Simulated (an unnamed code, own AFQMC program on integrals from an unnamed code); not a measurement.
# Se2+ (quartet): quantum Monte Carlo beside coupled cluster at distance Se1–Se2 = 2.867 Å, cc-pVDZ, part 2 of 2

unnamed code, Gaussian basis, and an in-house AFQMC program on its integrals; all values are calculated; cc-pVDZ, frozen cores. Earlier steps stand in the parts before.

## (9) CCSDT(Q) on UHF

File in.yaml:

```yaml
crystal:
  periodic: [false, false, false]
  atoms:
    - {symbol: Se, position_ang: [0.000000, 0.000000, 0.000000]}
    - {symbol: Se, position_ang: [0.000000, 0.000000, 2.867000]}
basis:
  gaussian: {orbitals: cc-pVDZ}
total_charge: 1
magnetization: {spin_polarized: true, initial_magnetization: 3}
correlation: {method: ccsdt_q, electrons: outside_noble_gas}
```

The run is started by

```
$ dft run in.yaml --threads 1 --pin off --events-out ev --progress --plain --max-ram 1382MiB
```

Standard output, cut to the lines that bear on the results:

```text
Functional definition: HF
  name "HF"
  cite "Fock, Z. Phys. 61, 126 (1930) doi:10.1007/BF01340294"
  parent pbe
[...]
1042 factors; integrals over basis functions are off by at most 9.9e-8 eV
[...]
mean field -130595.16457800 eV, -4799.2837776596 hartree, gradient 2.5e-6 eV, S^2 4.413232; 25 other end points of the search recorded, 0 dependent functions left out
determinant -130595.16457800 eV, -4799.2837776596 hartree, with singles and doubles -130600.12736586 eV, -4799.4661567494 hartree
determinant -130595.11683562 eV, -4799.2820231594 hartree, with singles and doubles -130600.21495385 eV, -4799.4693755488 hartree
determinant -130595.03800926 eV, -4799.2791263440 hartree, with singles and doubles -130599.74064716 eV, -4799.4519450994 hartree
determinant -130594.93706196 eV, -4799.2754165995 hartree, with singles and doubles -130600.16499276 eV, -4799.4675395127 hartree
[...]
determinant -130594.93706196 eV, -4799.2754165995 hartree, with singles and doubles -130600.21850164 eV, -4799.4695059279 hartree
determinant -130594.61180728 eV, -4799.2634637102 hartree, with singles and doubles -130600.24513728 eV, -4799.4704847694 hartree
determinant -130594.26048788 eV, -4799.2505529605 hartree, with singles and doubles -130600.28711567 eV, -4799.4720274468 hartree
28 core orbitals not correlated: weight in the atoms' cores, before any rotation towards them, 1.000 or more for the frozen orbitals, at most 0.000 for the correlated occupied ones
reference -130594.26048788 eV, -4799.2505529605 hartree; 7, 4 occupied and 19, 22 virtual orbitals, 1042 factors
second order -5.30791712 eV of doubles, -0.00000000 eV of singles
cycle   1  -5.48957848 eV  change    -1.0e0 eV  update   1.0e-1
[...]
cycle  25  -6.44138238 eV  change    4.7e-8 eV  update   1.2e-7
perturbative correction -0.04837366 eV, -0.0017776992 hartree
WARN: these amplitudes may be one of several solutions (largest doubles amplitude 0.22, level shift 3.79 eV)
Total energy: -130600.75024392 eV, -4799.4890470962 hartree
```

Run time: 54 s. Hardware: 1 thread of Intel Xeon 6975P-C (Granite Rapids), shared host; peak memory 0.4 GiB.

From the report: ⟨S²⟩ of the determinant 3.775 (pure quartet: 3.75); correlation -6.4898 eV; T1 0.018; largest double amplitude 0.22. The report flags that the cluster equations may have other roots.

## (10) Phaseless AFQMC, CISD trial on UHF

It reads the integrals that the CCSD(T) run on this determinant wrote.

The run is started by

```
$ afqmc ham --method phaseless --trial cisd --walkers 60 --populations 1 --least-time 40 --time-step 0.005 --steps-per-block 50 --equilibration-blocks 28 --max-blocks 300 --target-error 0.0004 --factor-cut 1e-05 --start spin_pure --seed 1057 --release-times 0.24,0.51,0.99,1.62,2.4 --release-step 0.03 --release-every 4 --taylor-order 6
```

Standard output:

```text
orbitals 26  electrons 7 4  factors 166 of 660
reference energy -4799.25055151 Eh
CCSD correlation -0.22147384 Eh in 12 cycles, weight of the determinant in the CISD state 0.8304
energy of the start -4799.471286 Eh
 block  time / (1/Eh)  mean weight  energy / Eh
     1     0.250  0.9997  -4799.468634
     2     0.500  1.0006  -4799.469497
     3     0.750  0.9999  -4799.473225
     4     1.000  1.0002  -4799.474626
     5     1.250  1.0003  -4799.476810
     6     1.500  0.9993  -4799.479772
     7     1.750  0.9990  -4799.494545
     8     2.000  0.9991  -4799.494372
     9     2.250  1.0012  -4799.491078
    10     2.500  0.9986  -4799.488797
    17     4.250  0.9997  -4799.484386
    25     6.250  0.9982  -4799.496643
    33     8.250  1.0013  -4799.483896
    41    10.250  0.9993  -4799.480861
    49    12.250  1.0002  -4799.478521
    57    14.250  0.9995  -4799.482554
    65    16.250  1.0020  -4799.515065
    73    18.250  0.9997  -4799.484584
    81    20.250  0.9997  -4799.481209
    89    22.250  1.0007  -4799.485557
    97    24.250  1.0025  -4799.479635
   105    26.250  1.0004  -4799.480992
   113    28.250  1.0000  -4799.478022
   121    30.250  0.9994  -4799.484272
   129    32.250  0.9993  -4799.476977
   137    34.250  0.9993  -4799.477551
   145    36.250  1.0030  -4799.483627
   153    38.250  1.0004  -4799.483210
   161    40.250  1.0012  -4799.475988
   169    42.250  0.9988  -4799.478253
   177    44.250  1.0014  -4799.482046
   185    46.250  1.0003  -4799.477382
   193    48.250  0.9988  -4799.482996
   201    50.250  1.0028  -4799.481268
   209    52.250  1.0020  -4799.479645
   217    54.250  1.0003  -4799.482052
   225    56.250  1.0004  -4799.495637
   233    58.250  1.0002  -4799.480617
   241    60.250  1.0000  -4799.499849
   249    62.250  0.9998  -4799.479690
   257    64.250  1.0035  -4799.479169
   265    66.250  1.0001  -4799.482932
   273    68.250  1.0014  -4799.481236
   281    70.250  1.0019  -4799.481258
   289    72.250  0.9988  -4799.481587
   297    74.250  1.0003  -4799.488328
   305    76.250  0.9937  -4799.475332
   313    78.250  0.9985  -4799.479204
   321    80.250  1.0012  -4799.482445
blocks merged  error / Eh  count
     1  0.000294  300
     2  0.000364  150
     4  0.000429  75
     8  0.000499  37
    16  0.000588  18
    32  0.000459  9
released: time / (1/Eh)  energy / Eh  error  mean overlap
  0.24  -4799.482584  0.000634  0.9952
  0.51  -4799.483563  0.000551  1.0110
  0.99  -4799.484877  0.000553  1.0052
  1.62  -4799.485548  0.000750  1.0065
  2.40  -4799.486039  0.000818  1.0184
energy -4799.482518 +/- 0.000588 Eh
```

Hardware: 1 thread of Intel Xeon 6975P-C (Granite Rapids), shared host.

Energy -130600.5726 ± 0.0160 eV. Caveats: constraint bias not in the error; other roots.

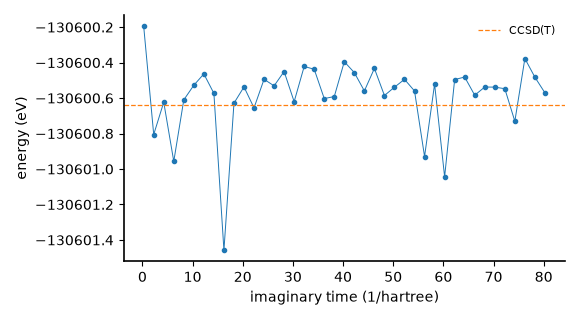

Block energies along the walk.

## (11) Phaseless AFQMC, CID trial on UHF (settings varied)

It reads the integrals that the CCSD(T) run on this determinant wrote.

The run is started by

```
$ afqmc ham --method phaseless --trial cid --walkers 20 --populations 1 --least-time 40 --time-step 0.02 --steps-per-block 5 --equilibration-blocks 60 --max-blocks 600 --target-error 0.0008 --factor-cut 0.001 --start determinant --seed 9065 --taylor-order 6
```

Standard output:

```text
orbitals 26  electrons 7 4  factors 110 of 660
reference energy -4799.25055151 Eh
CCSD correlation -0.22146074 Eh in 12 cycles, weight of the determinant in the CISD state 0.8304
energy of the start -4799.471950 Eh
 block  time / (1/Eh)  mean weight  energy / Eh
     1     0.100  0.9914  -4799.469562
     2     0.200  0.9947  -4799.467984
     3     0.300  0.9944  -4799.468644
     4     0.400  0.9965  -4799.467849
     5     0.500  1.0029  -4799.468950
     6     0.600  1.0048  -4799.470234
     7     0.700  1.0034  -4799.469537
     8     0.800  1.0066  -4799.472109
     9     0.900  1.0011  -4799.473968
    10     1.000  1.0003  -4799.477044
    17     1.700  0.9886  -4799.490730
    33     3.300  0.9885  -4799.487911
    49     4.900  0.9975  -4799.488628
    65     6.500  1.0056  -4799.478929
    81     8.100  0.9954  -4799.500226
    97     9.700  1.0005  -4799.479408
   113    11.300  0.9973  -4799.489166
   129    12.900  1.0100  -4799.493609
   145    14.500  0.9904  -4799.494071
   161    16.100  0.9928  -4799.525607
   177    17.700  1.0053  -4799.484161
   193    19.300  0.9884  -4799.485222
   209    20.900  1.0010  -4799.485616
   225    22.500  1.0146  -4799.480235
   241    24.100  1.0051  -4799.484189
   257    25.700  1.0043  -4799.479576
   273    27.300  0.9908  -4799.477705
   289    28.900  1.0024  -4799.478163
   305    30.500  0.9644  -4799.473448
   321    32.100  1.0043  -4799.482119
   337    33.700  0.9975  -4799.482064
   353    35.300  0.9944  -4799.490192
   369    36.900  0.9997  -4799.480979
   385    38.500  1.0022  -4799.476063
   401    40.100  0.9889  -4799.491949
   417    41.700  1.0034  -4799.476230
   433    43.300  1.0049  -4799.474961
   449    44.900  0.9958  -4799.474768
   465    46.500  1.0017  -4799.483557
   481    48.100  0.9837  -4799.471661
   497    49.700  1.0041  -4799.471755
   513    51.300  0.9861  -4799.489610
   529    52.900  1.0017  -4799.482248
   545    54.500  0.9978  -4799.488315
   561    56.100  0.9892  -4799.490641
   577    57.700  0.9969  -4799.481114
   593    59.300  1.0083  -4799.485179
   609    60.900  0.9995  -4799.481205
   625    62.500  0.9997  -4799.483029
   641    64.100  1.0033  -4799.476074
   657    65.700  0.9945  -4799.482022
blocks merged  error / Eh  count
     1  0.000363  600
     2  0.000479  300
     4  0.000582  150
     8  0.000692  75
    16  0.000897  37
    32  0.001089  18
    64  0.001302  9
energy -4799.484078 +/- 0.001089 Eh
```

Energy -130600.6150 ± 0.0296 eV. Caveats: constraint bias not in the error; other roots.

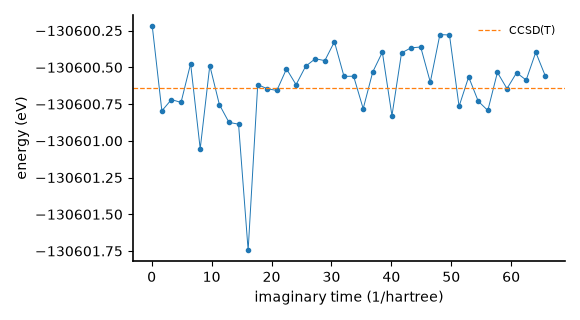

Block energies along the walk.

## (12) All levels side by side

On the UHF determinant, counted from CCSDT(Q) (a yardstick, not exact):

```csv
level,energy (eV),from CCSDT(Q) (kcal/mol),statistical error (kcal/mol)
HF,-130594.2604,+149.66,
MP2,-130599.5684,+27.25,
CCSD,-130600.2871,+10.68,
CCSD(T),-130600.6406,+2.53,
CCSDT(Q),-130600.7502,0.00,
"Phaseless AFQMC, CISD trial, step 0.005, 60 walkers",-130600.5726,+4.10,0.37
"Phaseless AFQMC, CID trial, step 0.02, 20 walkers",-130600.6150,+3.12,0.68
```

The functionals' totals stand on their own zeros and serve differences with other points: PBE -130667.113 eV; r2SCAN -130685.711 eV; PBE0 -130670.799 eV; B3LYP -130688.388 eV; wB97M-V -130678.812 eV; B2PLYP -130663.194 eV.

## (13) Outcome

This closing draws on all 2 parts.

```
                                        quantity                  value
                    CCSD(T) on UHF from CCSDT(Q)         +2.53 kcal/mol
Phaseless AFQMC, CISD trial on UHF from CCSDT(Q)  +4.10 ± 0.37 kcal/mol
```

On UHF the phaseless walk with the CISD trial lies +4.10 kcal/mol from CCSDT(Q), 11 times its error bar. Error bars are statistical and leave out the constraint, the time step and what remains of the start.
